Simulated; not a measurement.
# ClH7OSi3: reading failed and doubtful runs

Aim: try 3 inputs for ClH7OSi3 as typed, read how each ends, and find what has to change.

Computed with an electronic-structure code, Gaussian basis. Level: the settings change from run to run.

## 1. The geometry

The geometry comes from an earlier relaxation with PBE0-D4 in a triple-zeta def2 set; it is a stationary point, not always the lowest conformer.

SMILES `O[SiH](Cl)[SiH2][SiH3]`, 12 atoms, charge 0, spin multiplicity 1.

Atoms are counted from 1 here; the program's logs count them from 0.

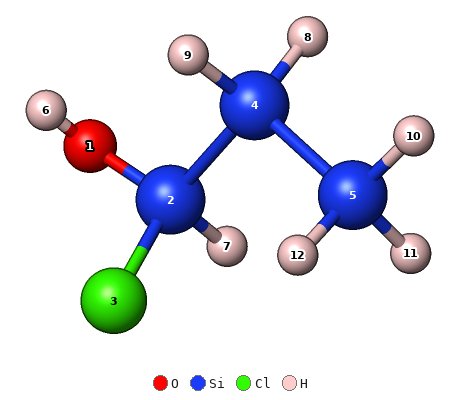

The geometry (oxygen red, silicon blue, chlorine green, hydrogen pink); atoms are numbered from 1 in the order of the file.

## 2. Attempt 1

Contents of in.yaml:

```yaml
crystal:
  periodic: [false, false, false]
  atoms:
    - {symbol: O, position_ang: [-3.019343, -0.199857, 0.355553]}
    - {symbol: Si, position_ang: [-1.447499, -0.182199, 0.820023]}
    - {symbol: Cl, position_ang: [0.081328, 0.077152, -0.651088]}
    - {symbol: Si, position_ang: [0.081328, -0.222848, -0.951088]}
    - {symbol: Si, position_ang: [2.251207, 0.077969, -0.131654]}
    - {symbol: H, position_ang: [-3.313131, 0.461187, -0.273771]}
    - {symbol: H, position_ang: [-1.309980, -1.317393, 1.758446]}
    - {symbol: H, position_ang: [-0.032313, -1.515519, -1.684279]}
    - {symbol: H, position_ang: [-0.270328, 0.879922, -1.891872]}
    - {symbol: H, position_ang: [3.249863, -0.087639, -1.221501]}
    - {symbol: H, position_ang: [2.526068, -0.931415, 0.926039]}
    - {symbol: H, position_ang: [2.382593, 1.438937, 0.449100]}
basis:
  gaussian: {orbitals: def2-SVP}
hamiltonian: {xc: {name: HF}}
correlation: {method: bccd_t}
```

Run with:

```
> dft run in.yaml --threads 4 --pin off --events-out ev --progress --plain --max-ram 10444MiB
```

What it wrote, shortened:

```text
Functional definition: HF
  name "HF"
  cite "Fock, Z. Phys. 61, 126 (1930) doi:10.1007/BF01340294"
  parent pbe
[...]
1159 factors; integrals over basis functions are off by at most 1.2e-3 eV
[...]
mean field -37107.77408897 eV, -1363.6855452170 hartree, gradient 2.1e-6 eV, S^2 0.000000; 1 other end points of the search recorded, 0 dependent functions left out; unrestricted orbitals would lower it
21 core orbitals not correlated: weight in the atoms' cores, before any rotation towards them, 0.991 or more for the frozen orbitals, at most 0.008 for the correlated occupied ones
reference -37107.77408897 eV, -1363.6855452170 hartree; 16, 16 occupied and 84, 84 virtual orbitals, 1159 factors
second order -17.77980409 eV of doubles, -0.00000000 eV of singles
cycle   1  -18.68177614 eV  change   -9.0e-1 eV  update   1.3e-1
[...]
cycle  15  -19.40544803 eV  change   -7.4e-6 eV  update   2.2e-5
perturbative correction -0.73689396 eV, -0.0270803536 hartree
Total energy: -37127.91643096 eV, -1364.4257626322 hartree
```

Wall time 6 s (4 threads of Intel Xeon 6975P-C, shared host); peak memory 0.77 GiB.

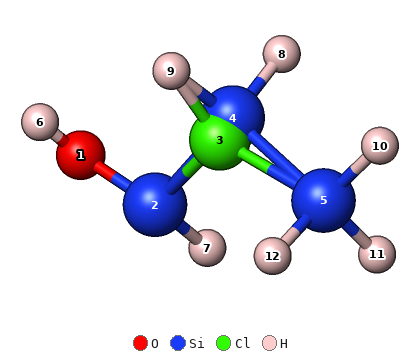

The geometry of this input.

What is wrong: It ended without an error, which proves nothing about the input. One atom was put on top of another. The shortest distance is 0.42 Å (Cl3–Si4), against 0.96 Å in the relaxed molecule. Its energy is no property of the relaxed molecule. To mend it, restore the atom's position.

## 3. Attempt 2

Contents of in.yaml:

```yaml
crystal:
  periodic: [false, false, false]
  atoms:
    - {symbol: O, position_ang: [-2.968215, -0.218287, 0.344998]}
    - {symbol: Si, position_ang: [-1.478562, -0.148887, 0.936510]}
    - {symbol: Cl, position_ang: [-0.980748, 1.367445, 1.846594]}
    - {symbol: Si, position_ang: [0.208251, -0.238212, -0.934003]}
    - {symbol: Si, position_ang: [2.170257, 0.074004, -0.059585]}
    - {symbol: H, position_ang: [-3.363142, 0.432529, -0.160014]}
    - {symbol: H, position_ang: [-1.220191, -1.243364, 1.827033]}
    - {symbol: H, position_ang: [-0.028254, -1.422771, -1.624073]}
    - {symbol: H, position_ang: [-0.331251, 0.878148, -1.901731]}
    - {symbol: H, position_ang: [3.069499, -0.006730, -1.237974]}
    - {symbol: H, position_ang: [2.592423, -0.958865, 0.969883]}
    - {symbol: H, position_ang: [2.603296, 1.406226, 0.350823]}
basis:
  gaussian: {orbitals: def2-mTZVPP}
total_charge: -4
hamiltonian: {xc: {name: r2SCANh}}
scf: {lower_state_search: full}
output: {forces: true}
```

Same command.

What it wrote, shortened:

```text
Functional definition: r2SCANh
  name "r2SCANh"
  cite "Bursch, Neugebauer, Ehlert & Grimme, J. Chem. Phys. 156, 134105 (2022) doi:10.1063/5.0086040"
  cite "Furness, Kaplan, Ning, Perdew & Sun, J. Phys. Chem. Lett. 11, 8208 (2020) doi:10.1021/acs.jpclett.0c02405"
  cite "Furness, Kaplan, Ning, Perdew & Sun, J. Phys. Chem. Lett. 11, 9248 (2020) doi:10.1021/acs.jpclett.0c03077"
  parent r2scan
[...]
1552 factors; integrals over basis functions are off by at most 9.3e-4 eV
[...]
a density is far from that of the atoms, so the factors are made again for it
1632 factors; integrals over basis functions are off by at most 1.3e-3 eV
mean field -38284.09989545 eV, -1406.9147212630 hartree, gradient 2.3e-5 eV, S^2 0.000000; 0 other end points of the search recorded, 0 dependent functions left out
[...]
Atom 2 at    -0.980748     1.367445     1.846594 Å, force     2.487441     7.592799     4.378807 eV/Å
Atom 3 at     0.208251    -0.238212    -0.934003 Å, force    -4.356957     2.502332     0.204678 eV/Å
Atom 4 at     2.170257     0.074004    -0.059585 Å, force     3.040663    -0.277278     1.474583 eV/Å
Atom 5 at    -3.363142     0.432529    -0.160014 Å, force    -1.452610     3.306172    -2.679958 eV/Å
Atom 6 at    -1.220191    -1.243364     1.827033 Å, force    -0.009022    -1.025503     0.795747 eV/Å
Atom 7 at    -0.028254    -1.422771    -1.624073 Å, force    -0.544198    -2.192855    -1.433235 eV/Å
Atom 8 at    -0.331251     0.878148    -1.901731 Å, force     0.296214    -0.186529    -0.867445 eV/Å
Atom 9 at     3.069499    -0.006730    -1.237974 Å, force     0.278756    -0.394952    -0.250288 eV/Å
Atom 10 at     2.592423    -0.958865     0.969883 Å, force     0.638154     0.080468    -0.031974 eV/Å
Atom 11 at     2.603296     1.406226     0.350823 Å, force     0.430656     1.026638     0.780455 eV/Å
Dipole moment:    -1.802562     1.006021     1.060227 e Å
```

Wall time 15 s (4 threads of Intel Xeon 6975P-C, shared host); peak memory 0.66 GiB.

**Diagnosis.** It ended without an error, which proves nothing about the input. The charge is far from anything that the molecule holds. Its coordinates are also moved off the relaxed structure (shortest distance 0.91 Å, against 0.96 Å), and have to be restored too. It asks for charge -4; the species has 0. Its energy belongs to another ion. To mend it, type the charge that the molecule really has.

## 4. Attempt 3

Contents of in.yaml:

```yaml
crystal:
  periodic: [false, false, false]
  atoms:
    - {symbol: O, position_ang: [-3.019343, -0.199857, 0.355553]}
    - {symbol: Si, position_ang: [-1.447499, -0.182199, 0.820023]}
    - {symbol: Cl, position_ang: [-1.021363, 1.543653, 1.879104]}
    - {symbol: Si, position_ang: [0.081328, -0.222848, -0.951088]}
    - {symbol: Si, position_ang: [2.251207, 0.077969, -0.131654]}
    - {symbol: H, position_ang: [-3.313131, 0.461187, -0.273771]}
    - {symbol: H, position_ang: [-1.309980, -1.317393, 1.758446]}
    - {symbol: H, position_ang: [-0.032313, -1.515519, -1.684279]}
    - {symbol: H, position_ang: [-0.270328, 0.879922, -1.891872]}
    - {symbol: H, position_ang: [2.826068, -0.631415, 1.226039]}
    - {symbol: H, position_ang: [2.526068, -0.931415, 0.926039]}
    - {symbol: H, position_ang: [2.382593, 1.438937, 0.449100]}
basis:
  gaussian: {orbitals: "6-31G*"}
hamiltonian: {xc: {name: RPBE}, pseudopotentials: {relativity: scalar}}
scf: {lower_state_search: light}
output: {forces: true}
```

Same command.

What it wrote, shortened:

```text
Functional definition: RPBE
  name "RPBE"
  cite "Hammer, Hansen & Nørskov, Phys. Rev. B 59, 7413 (1999) doi:10.1103/PhysRevB.59.7413"
  cite "Perdew, Burke & Ernzerhof, Phys. Rev. Lett. 77, 3865 (1996) doi:10.1103/PhysRevLett.77.3865"
[...]
1292 factors; their error is unknown
[...]
mean field -38386.81115395 eV, -1410.6892903926 hartree, gradient 3.2e-5 eV, S^2 0.000000; 0 other end points of the search recorded, 0 dependent functions left out
[...]
reference -38386.81119821 eV, -1410.6892920192 hartree; 37, 37 occupied and 68, 68 virtual orbitals, 1292 factors
Total energy: -38386.81119821 eV, -1410.6892920192 hartree
Relativity: scalar
Atom 0 at    -3.019343    -0.199857     0.355553 Å, force    -1.312392    -0.745658     0.395480 eV/Å
Atom 1 at    -1.447499    -0.182199     0.820023 Å, force     0.708109    -0.145971    -0.519685 eV/Å
Atom 2 at    -1.021363     1.543653     1.879104 Å, force     0.117181     0.641566     0.520154 eV/Å
Atom 3 at     0.081328    -0.222848    -0.951088 Å, force    -0.510798    -0.394955     1.229555 eV/Å
Atom 4 at     2.251207     0.077969    -0.131654 Å, force     0.868934     2.448911    -5.836940 eV/Å
Atom 5 at    -3.313131     0.461187    -0.273771 Å, force    -0.172367     0.577817    -0.554216 eV/Å
Atom 6 at    -1.309980    -1.317393     1.758446 Å, force     0.034420    -0.262318     0.234079 eV/Å
Atom 7 at    -0.032313    -1.515519    -1.684279 Å, force     0.090306    -0.175234    -0.156114 eV/Å
Atom 8 at    -0.270328     0.879922    -1.891872 Å, force     0.280077     0.267465    -0.122509 eV/Å
Atom 9 at     2.826068    -0.631415     1.226039 Å, force    10.958093    10.963709    12.856387 eV/Å
Atom 10 at     2.526068    -0.931415     0.926039 Å, force   -10.845657   -13.180906    -8.995891 eV/Å
Atom 11 at     2.382593     1.438937     0.449100 Å, force    -0.215906     0.005575     0.949701 eV/Å
Dipole moment:     0.023613    -0.202269     0.109288 e Å
```

Wall time 0.8 s (4 threads of Intel Xeon 6975P-C, shared host); peak memory 0.66 GiB.

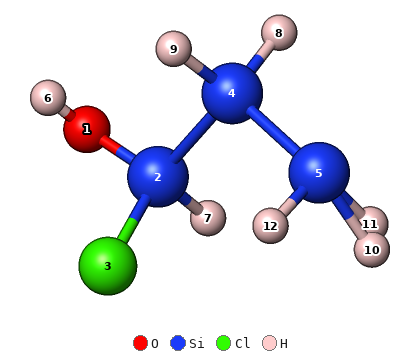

The geometry of this input.

Diagnosis: It ended without an error, which proves nothing about the input. One atom was put on top of another. The shortest distance is 0.52 Å (H10–H11), against 0.96 Å in the relaxed molecule. Its energy is no property of the relaxed molecule. Fix: restore the atom's position.

## 5. How the tries ended

| attempt | level | ended | cause | time |
| --- | --- | --- | --- | --- |
| 1 | BCCD(T)/def2-SVP | converged | one atom was put on top of another | 6 s |
| 2 | r2SCANh/def2-mTZVPP | converged | the charge is far from anything that the molecule holds | 15 s |
| 3 | RPBE/6-31G* | converged | one atom was put on top of another | 0.8 s |

3 converged. The dangerous case is the input that converges on a wrong geometry, charge, spin, basis or grid: often only a look at the input shows it.
